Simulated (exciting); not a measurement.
# X-ray absorption near the N K edge of LiCNO from the Bethe–Salpeter equation

LiCNO (space group R3m, No. 160), a = 3.288 Å and c = 14.286 Å. The N K edge comes from the Bethe–Salpeter equation on LDA bands in exciting, an all-electron program, with 18 empty bands on 4 × 4 × 4 k-points and a Lorentzian half width of 0.45 eV. The legend names which part of the interaction between the excited electron and the core hole is kept.

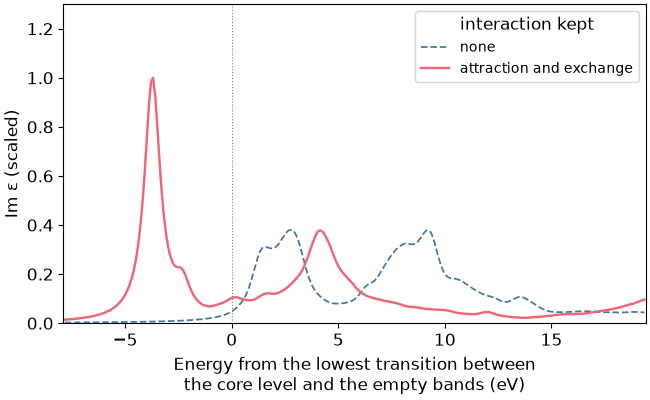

In the range drawn the curve without any interaction is highest at 2.8 and 9.2 eV, the one with the full interaction at −3.7 eV. Of the absorption drawn, the part below 3 eV rises from 27 to 56 %: the attraction between the electron and the hole moves weight down. The maximum at −3.7 eV lies under the onset: there the electron is bound to the core hole. On 64 k-points such energies aren't converged. Fine structure above the first lines is partly a ripple of the mesh. The computed onset is no measured edge energy, so only energy differences are shown. The run says nothing on whether this crystal structure is the stable one.

Measured cost of this study's runs, whether or not they are used above (exciting, LDA, LAPW, LiCNO, 4 atoms, k-mesh 4×4×4), on shared hosts:

| run | empty bands | hardware | runs | wall time |
| --- | --- | --- | --- | --- |
| SCF | – | 4 MPI ranks of Intel Xeon at 2.50GHz (Skylake/Cascade Lake) | 2 | 6.2 to 7.2 min each |
| core-level BSE | 18 | 4 MPI ranks of Intel Xeon at 2.50GHz (Skylake/Cascade Lake) | 1 | 51 min |
| independent-particle core spectrum, from stored matrix elements | 18 | 4 threads of Intel Xeon at 2.50GHz (Skylake/Cascade Lake) | 1 | 4.5 s |

Each time is that of one step. Some steps read the files of earlier runs, which need not all be listed here.
